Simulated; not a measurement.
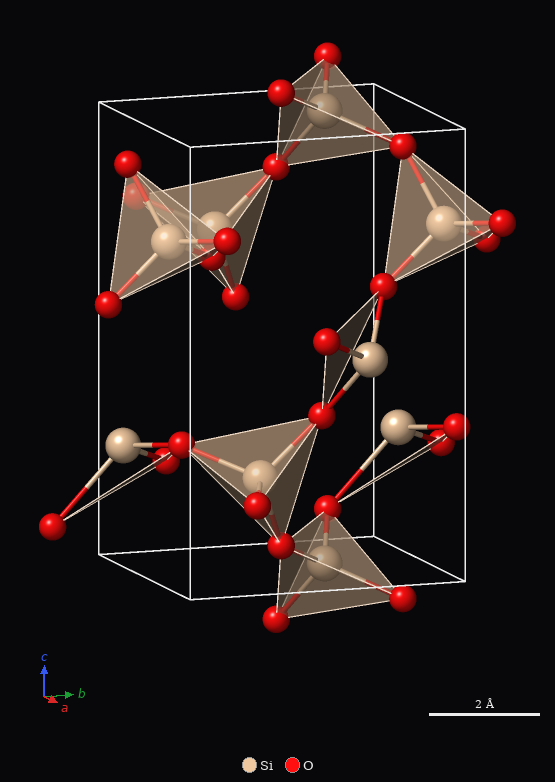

The structure as given in the input (polyhedral view of the cell of the calculation, seen slightly off an axis; polyhedra are completed across the faces of the cell).

# Si6O11 (charge +2): single-point calculation

Si6O11 (defect cell, 17 atoms in the cell, total charge +2), computed with DFT LDA, scalar-relativistic, plane waves, PAW, PAW set soft_1, no spin polarisation.

The structure derives from an entry of the Crystallography Open Database. Figures and captions count atoms from 1; the log counts them from 0 in places.

## What the program printed
```
Warning: [file] the record states the generating functional pbe (its physics header spells it `PBE`), which answers neither for hamiltonian.xc's functional nor for the lda family's — results may be inconsistent (PPs are generated against a specific XC)
Warning: [file] the record states the generating functional pbe (its physics header spells it `PBE`), which answers neither for hamiltonian.xc's functional nor for the lda family's — results may be inconsistent (PPs are generated against a specific XC)
Engine: dft, x86_64-unknown-linux-gnu
Pseudopotentials: kind: paw
Pseudopotential: Si, paw, valence charge 4, recommended cutoff 420 eV (normal), [file]
Pseudopotential: O, paw, valence charge 6, recommended cutoff 420 eV (normal), [file]
Functional definition: SPW92
  exchange = slater_x
  correlation = pw_c
Crystal: 17 atoms, lattice volume = 220.103 Å³
Basis set: ecut = 420 eV, 4289 PW (Γ)
Bands: 61, of which v1, the nominal top of the filled ones, is band 44 counted from 1 (43 counted from 0)
Symmetry: 1 space group operations
Space group: P1 (ITA 1), of the structure as read, at distance tolerance 6.0e-5 Å
k-points: 20 of 32 (time reversal used)
Non-local potential: Si, projectors of the file, l = 0: 2, l = 1: 2, l = 2: 1
Non-local potential: O, projectors of the file, l = 0: 2, l = 1: 2, l = 2: 1
PAW form: soft (Blöchl's): semilocal exchange-correlation on the pseudo side does not see the compensation charge
PAW frozen core: Si, regenerated for the run's functional, and the local potential with it (the file was generated under x = pbe(κ = 0.804, μ = 0.2195149727645171), c = pbe(β = 0.06672455060314922))
PAW frozen core: O, regenerated for the run's functional, and the local potential with it (the file was generated under x = pbe(κ = 0.804, μ = 0.2195149727645171), c = pbe(β = 0.06672455060314922))
PAW one-centre angular grid: Si, 110 points (default); XC on 64 Gauss nodes
PAW one-centre angular grid: O, 110 points (default); XC on 64 Gauss nodes
Initial density: superposition of atomic densities (chi_scale 0.1, normalization cell, long waves kept (reshape's long-wave potential 0.36 eV rms))
Initial wavefunctions: pseudopotential atomic-orbital guess
Functional: x = slater, c = lda
SCF iter   1: F=—  HF=-9800.641456 eV  |F-HF|=—  |Δ(HF+E_count)|=         —  Δρ=1.69e-1  dr2=6.60e1  ethr=3.10e-3  ⟨swp⟩=6.0  Hψ=5529  notcnv=0  defer=119
preconditioner: auto → Resta (q_TF=auto, 2.342 Å⁻¹)  ε∞=2.8  [insulator: Δε(μ)=3.560 eV  Ē_g=17.476 eV  σ=0.050 eV  W_gap=1.00  n_scr=46 (ndim 8)  ℏωp=23.5 eV  f_vac=0.003  D(μ)=0.00/eV (n_scr^D=0)  ε∞_Penn≈2.8]
SCF iter   2: F=—  HF=-9783.060409 eV  |F-HF|=—  |Δ(HF+E_count)|=    1.76e1  Δρ=7.00e-2  dr2=9.06e0  ethr=3.10e-3  ⟨swp⟩=4.0  Hψ=3211  notcnv=0  defer=250
preconditioner: auto → Kerker (q_TF=auto, 2.342 Å⁻¹)  [metal: Δε(μ)=0.035 eV  Ē_g=15.330 eV  σ=0.050 eV  W_gap=0.35  n_scr=46 (ndim 8)  ℏωp=23.5 eV  f_vac=0.007  D(μ)=7.07/eV (n_scr^D=48)]
SCF iter   3: F=—  HF=-9782.151110 eV  |F-HF|=—  |Δ(HF+E_count)|=   9.09e-1  Δρ=3.28e-2  dr2=2.42e0  ethr=3.10e-3  ⟨swp⟩=3.8  Hψ=2186  notcnv=0  defer=235
SCF iter   4: F=—  HF=-9781.801145 eV  |F-HF|=—  |Δ(HF+E_count)|=   3.50e-1  Δρ=3.36e-2  dr2=4.49e0  ethr=2.75e-3  ⟨swp⟩=2.8  Hψ=1113  notcnv=0  defer=235
SCF iter   5: F=—  HF=-9781.623497 eV  |F-HF|=—  |Δ(HF+E_count)|=   1.78e-1  Δρ=1.38e-2  dr2=1.08e0  ethr=2.75e-3  ⟨swp⟩=1.0  Hψ=1420  notcnv=0  defer=235
SCF iter   6: F=—  HF=-9781.576051 eV  |F-HF|=—  |Δ(HF+E_count)|=   4.74e-2  Δρ=3.53e-3  dr2=6.18e-2  ethr=1.23e-3  ⟨swp⟩=1.0  Hψ=984  notcnv=0  defer=236
SCF iter   7: F=—  HF=-9781.571567 eV  |F-HF|=—  |Δ(HF+E_count)|=   4.48e-3  Δρ=1.96e-3  dr2=1.11e-2  ethr=7.03e-5  ⟨swp⟩=2.3  Hψ=1686  notcnv=0  defer=236
SCF iter   8: F=—  HF=-9781.571097 eV  |F-HF|=—  |Δ(HF+E_count)|=   4.70e-4  Δρ=1.14e-3  dr2=5.12e-3  ethr=1.27e-5  ⟨swp⟩=2.0  Hψ=1638  notcnv=0  defer=236
SCF iter   9: F=—  HF=-9781.570729 eV  |F-HF|=—  |Δ(HF+E_count)|=   3.68e-4  Δρ=2.76e-4  dr2=4.47e-4  ethr=5.81e-6  ⟨swp⟩=1.0  Hψ=984  notcnv=0  defer=236
SCF iter  10: F=—  HF=-9781.570694 eV  |F-HF|=—  |Δ(HF+E_count)|=   3.51e-5  Δρ=1.35e-4  dr2=1.07e-4  ethr=5.07e-7  ⟨swp⟩=2.5  Hψ=1676  notcnv=0  defer=236
SCF iter  11: F=—  HF=-9781.570676 eV  |F-HF|=—  |Δ(HF+E_count)|=   1.80e-5  Δρ=6.68e-5  dr2=3.07e-5  ethr=1.21e-7  ⟨swp⟩=2.0  Hψ=1748  notcnv=0  defer=236
SCF iter  12: F=—  HF=-9781.570715 eV  |F-HF|=—  |Δ(HF+E_count)|=   3.83e-5  Δρ=3.30e-5  dr2=8.03e-6  ethr=3.49e-8  ⟨swp⟩=2.0  Hψ=1881  notcnv=0  defer=236
SCF iter  13: F=—  HF=-9781.570714 eV  |F-HF|=—  |Δ(HF+E_count)|=   7.39e-7  Δρ=1.15e-5  dr2=9.85e-7  ethr=9.13e-9  ⟨swp⟩=1.9  Hψ=1569  notcnv=0  defer=236
SCF iter  14: F=—  HF=-9781.570714 eV  |F-HF|=—  |Δ(HF+E_count)|=   9.56e-8  Δρ=5.99e-6  dr2=2.48e-7  ethr=1.12e-9  ⟨swp⟩=2.1  Hψ=1672  notcnv=0  defer=236
SCF iter  15: F=—  HF=-9781.570714 eV  |F-HF|=—  |Δ(HF+E_count)|=   3.90e-8  Δρ=4.09e-6  dr2=1.10e-7  ethr=1.14e-10  ⟨swp⟩=22.9  Hψ=12201  notcnv=0
SCF iter  16: F=-9781.570714 eV  HF=-9781.570714 eV  |F-HF|=9.00e-9  |Δ(HF+E_count)|=   1.23e-8  Δρ=1.50e-6  dr2=1.32e-8  ethr=1.14e-10  ⟨swp⟩=9.0  Hψ=7451  notcnv=0
SCF 1 converged in 16 iterations: F = -9781.570714 eV  dr2 = 1.32e-8
  greatest PAW one-centre occupation: 0.870 electrons in one spin orbital (limit 2), on the O atom at site 11 (counted from 0), in its partial waves of l = 0
```

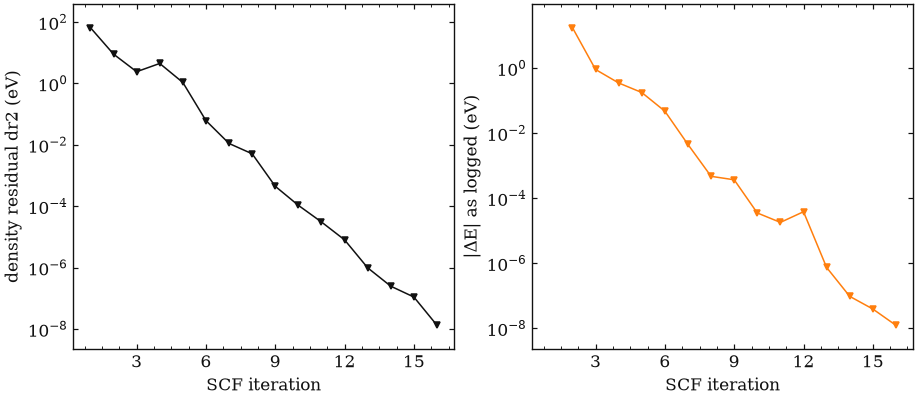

Convergence of the self-consistent field: density residual dr2 and size of the energy change against the SCF iteration. The residual falls almost steadily, with no more than small rises.

```
SCF converged after 16 iterations
Free energy (F): -9781.570714 eV
Harris-Foulkes:  -9781.570714 eV  (|F-HF|=9.00e-9)
Internal energy: -9781.567005 eV  (E = F + TS)
E sigma→0 (E₀):  -9781.568860 eV
Entropy (-TS):   -0.003708 eV (-0.218 meV/atom)
Fermi energy:    2.339293 eV
--- Per-component energies (eV) ---
  E_band       = -413.945549
  E_kinetic    = 2108.248144
  E_local      = -5549.281167  (includes V_loc(G=0)·N_el)
  E_nonlocal   = 732.424087
  E_hartree    = 2033.307763
  E_xc         = -1092.065185
  E_vxc        = -1260.769814  (∫ρ·V_xc dr)
  E_paw        = -4587.208593  (= ΣΔE_a)
  E_vpaw       = -511.190629  (= ΣTr[D̂ρ^β])
  E_aug_tail   = 0.009243  (compensation charges beyond the density's cutoff)
  E_ewald      = -3428.573420
  E_core_change = 1.572121  (= ΣΔE_core)
  E_smearing   = -0.003708  (= −TS)
  E_closure    = 0.000000  (closes the sum)
  E_deformation_potential = 23.568267  (in the stress; not in F)
  Σ components = -9781.570714   (vs F -9781.570714, Δ=0.00e0)
--- Forces (eV/Å), atoms counted from 1 ---
  atom   1  Si    -1.13136870    -0.90225840     0.73736963
  atom   2  Si     1.05934854     0.94877347    -0.43903956
  atom   3  Si    -3.55181582     1.04391361    -1.38068435
  atom   4  Si     1.87029514    -0.74724953    -2.43221786
  atom   5  Si    -3.68760895    -2.19495356    -0.47306114
  atom   6  Si     1.05223041     0.68454605     0.93562318
  atom   7  O      0.59717538     0.99109311    -0.95670937
  atom   8  O     -0.29845731    -0.26786358     0.11067911
  atom   9  O      0.21504793     0.65443493     1.12346680
  atom  10  O     -1.15666377    -0.37635707    -0.34650382
  atom  11  O      0.06445093     0.06687767    -0.09924370
  atom  12  O      6.74498870     1.50812159     3.65509795
  atom  13  O     -1.72416672    -0.03603117    -0.02000618
  atom  14  O      0.58372364     0.40997875    -0.12509008
  atom  15  O     -1.26164131    -0.89765555     1.13518942
  atom  16  O      1.06248093    -0.75034726    -1.47473836
  atom  17  O     -0.43802486    -0.13504412     0.04988136
  max |Σ_I F_I| component: 2.11e-5 eV/Å
--- Stress (GPa, compression-positive) ---
        3.439001      -2.171743       2.028329
       -2.171742       1.682637      -1.840804
        2.028329      -1.840803       0.621287
  P = ⅓ Tr σ = 1.9143 GPa (19.143 kbar)
--- Band table (eV; the first three rows and the last of 20) ---
  k-point 0: bands = ["-17.1736", "-16.7052", "-16.0953", "-15.7500", "-15.6835", "-15.4997", "-15.1991", "-14.8171", "-14.5906", "-14.3887", "-14.2963", "-6.8524", "-5.8770", "-5.6920", "-4.8402", "-3.8823", "-3.7673", "-3.3422", "-3.0849", "-2.9144", "-2.6789", "-2.0714", "-1.5175", "-1.2810", "-1.0345", "-0.8479", "-0.7907", "-0.5601", "-0.4572", "-0.2285", "-0.0061", "0.1783", "0.4683", "0.6036", "0.7337", "0.8436", "1.0277", "1.1241", "1.2322", "1.3537", "1.4197", "1.8005", "2.0392", "2.2301", "2.3752", "6.2197", "8.3500", "8.5924", "9.1173", "10.3230", "10.7251", "11.1789", "11.3961", "11.6619", "12.1279", "12.6550", "12.7837", "12.9706", "13.0864", "13.4231", "13.5583"]
  k-point 1: bands = ["-17.1222", "-16.8172", "-16.0319", "-15.7274", "-15.6527", "-15.5031", "-15.2464", "-14.8262", "-14.5857", "-14.3881", "-14.3001", "-6.8317", "-5.8704", "-5.6832", "-4.9468", "-3.8258", "-3.7052", "-3.3201", "-3.0695", "-2.9614", "-2.6812", "-2.1605", "-1.5368", "-1.2364", "-1.0462", "-0.8569", "-0.6910", "-0.6436", "-0.4240", "-0.1844", "0.1297", "0.2267", "0.2996", "0.5539", "0.6957", "0.8822", "0.9907", "1.0461", "1.1802", "1.4115", "1.4479", "1.7343", "2.1147", "2.2559", "2.4467", "6.1183", "8.3031", "8.9564", "9.2862", "9.9729", "10.4949", "11.1946", "11.4440", "11.5880", "12.3196", "12.4242", "12.8127", "12.9513", "13.1179", "13.4318", "13.5361"]
  k-point 2: bands = ["-17.1135", "-16.6568", "-16.1337", "-15.9368", "-15.6947", "-15.5008", "-15.1292", "-14.7874", "-14.5480", "-14.3877", "-14.3151", "-6.8934", "-6.2360", "-5.2399", "-4.6540", "-3.9910", "-3.7698", "-3.4111", "-3.2818", "-2.9121", "-2.5815", "-2.1341", "-1.6496", "-1.0982", "-1.0345", "-0.8203", "-0.7256", "-0.4634", "-0.4048", "-0.1235", "0.1073", "0.1333", "0.3629", "0.5229", "0.6872", "0.7589", "0.9550", "1.0937", "1.2477", "1.3385", "1.4243", "1.8527", "2.0560", "2.2318", "2.4524", "6.1471", "8.0967", "9.0533", "9.2858", "10.4163", "10.8945", "11.1388", "11.3734", "11.6944", "12.0196", "12.5587", "12.6651", "12.9477", "12.9907", "13.2817", "13.5225"]
  k-point 19: bands = ["-16.7916", "-16.3748", "-16.2666", "-16.1148", "-15.7241", "-15.6445", "-15.1331", "-14.8390", "-14.8076", "-14.4788", "-14.2873", "-6.3716", "-5.5195", "-5.3737", "-5.1796", "-4.1769", "-4.0617", "-3.4489", "-3.0043", "-2.7736", "-2.5720", "-2.0253", "-1.7136", "-1.3503", "-1.1579", "-0.9796", "-0.5423", "-0.2846", "-0.2127", "-0.0728", "0.1329", "0.2194", "0.3336", "0.3765", "0.6203", "0.8020", "0.8790", "1.0592", "1.1909", "1.3577", "1.4980", "1.7033", "1.9946", "2.0388", "2.4494", "6.2343", "8.4215", "9.2423", "10.0320", "10.9547", "11.1669", "11.5428", "11.6565", "11.7484", "12.1257", "12.2247", "12.3238", "12.5167", "12.7736", "12.9245", "13.2564"]
```

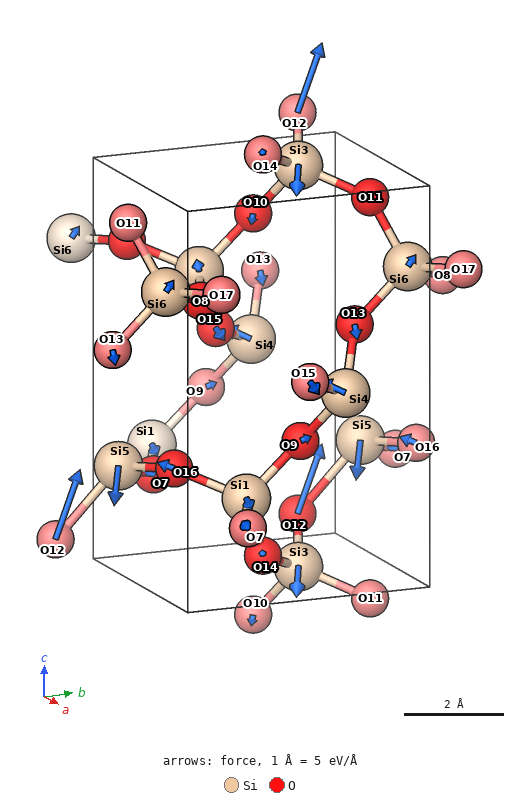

Forces on the atoms as blue arrows (ball-and-stick view of the cell of the calculation, seen slightly off an axis; neighbours outside the cell are drawn fainter; atoms are numbered from 1 in the order of the input); the smallest are left out. The largest act on O12 (7.82 eV/Å); Si5 (4.32 eV/Å); Si3 (3.95 eV/Å); Si4 (3.16 eV/Å). The geometry is not a stationary point of this energy.

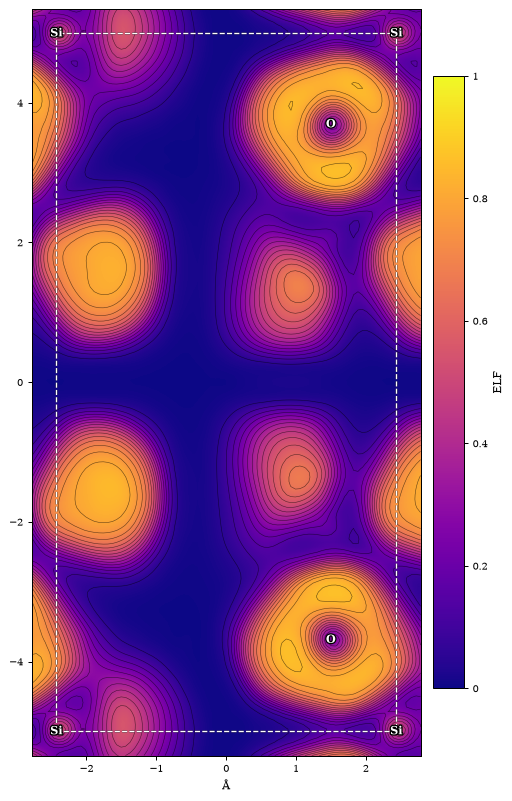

Electron localisation function on the (011̄) plane of the calculation cell. The section cuts through Si and O sites. Core electrons are frozen (PAW), so the fields are smoothed inside the atomic spheres.

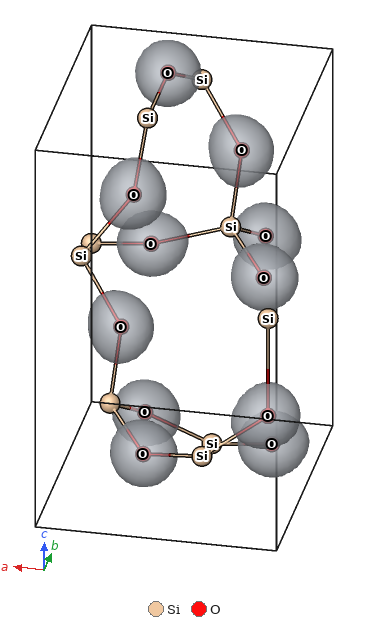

Isosurface of the valence pseudo-density at 1.5 e/Å³ (grey), seen at an oblique angle. Sticks mark near contacts. The outline is the calculation cell. At this value the density breaks into separate islands; it holds about 50 % of the electrons treated as valence. It is pinched off along the Si–O (1.54 Å) and Si–O (1.61 Å) contacts. On the grid the lowest density along these lines, outside the cores, is 1.2 e/Å³ (Si–O, 1.54 Å) and 1.1 e/Å³ (Si–O, 1.61 Å).

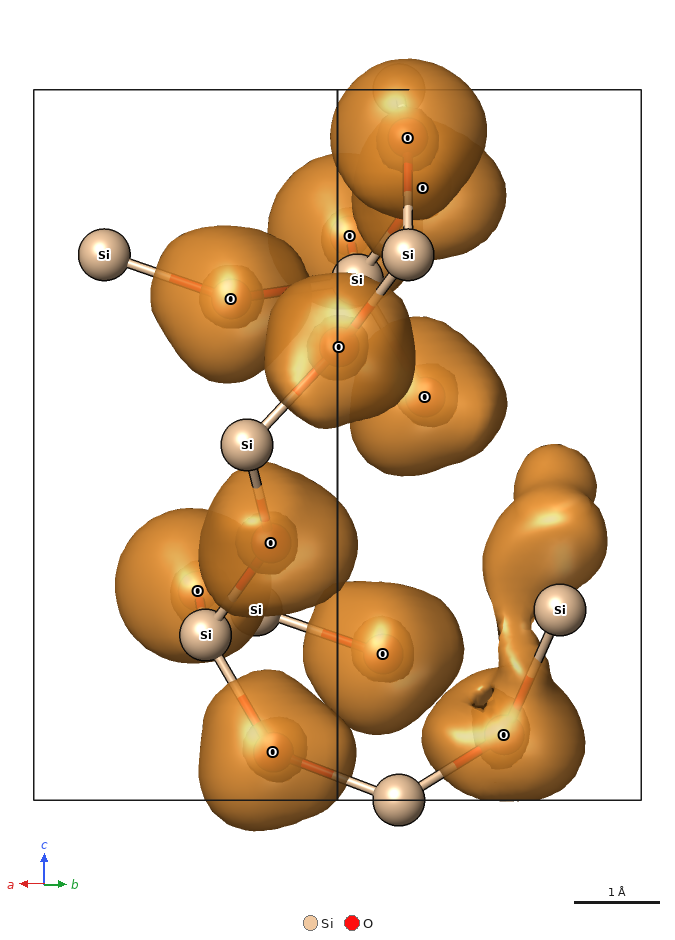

Isosurface of the ELF at 0.7 (orange), seen along [110]. Core shells and regions of very low density are left out. Sticks mark near contacts. The outline is the calculation cell. Profiles from the grid: Si–O (1.54 Å): the ELF peaks at about 0.85 between the atoms (a shared but strongly polarised pair). Si–O (1.61 Å): the ELF peaks at about 0.85 between the atoms (a shared but strongly polarised pair).

The run was set up as follows.

## Input
```yaml
crystal:
  lattice:
    - [-2.4333868794, 4.2147497096, 0.0]
    - [0.0, 0.0, 5.3651521237]
    - [7.3001606382, 4.2147497096, 0.0]
  atoms:
    - { symbol: Si, position: [0.7676536602, 0.3333333333, 0.2323463398] }
    - { symbol: Si, position: [0.2676536602, 0.3333333333, 0.7323463398] }
    - { symbol: Si, position: [0.4646926795, 0.6666666667, 0.0] }
    - { symbol: Si, position: [0.9646926795, 0.6666666667, 0.5] }
    - { symbol: Si, position: [0.2676536602, 0.0, 0.2676536602] }
    - { symbol: Si, position: [0.7676536602, 0.0, 0.7676536602] }
    - { symbol: O, position: [0.070688496, 0.2213245393, 0.2055640003] }
    - { symbol: O, position: [0.570688496, 0.2213245393, 0.7055640003] }
    - { symbol: O, position: [0.7730017524, 0.5546578727, 0.3618737519] }
    - { symbol: O, position: [0.2730017524, 0.5546578727, 0.8618737519] }
    - { symbol: O, position: [0.6563097516, 0.887991206, 0.9325622479] }
    - { symbol: O, position: [0.2123773888, 0.7615171504, 0.0919112751] }
    - { symbol: O, position: [0.7730017524, 0.7786754607, 0.6381262481] }
    - { symbol: O, position: [0.6563097516, 0.4453421273, 0.0674377521] }
    - { symbol: O, position: [0.1563097516, 0.4453421273, 0.5674377521] }
    - { symbol: O, position: [0.570688496, 0.112008794, 0.2944359997] }
    - { symbol: O, position: [0.070688496, 0.112008794, 0.7944359997] }
total_charge: 2
basis:
  ecutwfc: 420
kpoints:
  mp_grid: { grid: [4, 4, 2] }
hamiltonian:
  xc: lda
  pseudopotentials: { kind: paw, paw: { folder: soft_1 } }
scf:
  occupations: { method: gaussian, width: 0.05 }
output:
  forces: true
  stress: true
  eigenvalues: true
  write_density: true
  write_potential: true
  elf: true
  volumetric_format: npy
```

Run as:
```bash
dft run input.yaml --threads 4 --pin off --max-ram 8192MiB --backend cpu --events-out ev --progress --plain --runs-dir out
```

## Results in brief

```csv
quantity,value
outcome,converged
electrons treated,88
free energy,−9781.5707 eV
Fermi energy,2.339 eV
gap on the k-point mesh,0.09 eV
pressure,1.91 GPa
largest force (length of the vector),7.819 eV/Å
hardware,"4 threads of Intel Xeon (Sapphire Rapids), 32 GiB of memory available, shared host"
wall time,9 s (CPU time 33 s)
peak memory,0.69 GiB
```

## Remarks

Warnings of the run: the PAW datasets were made with another functional.
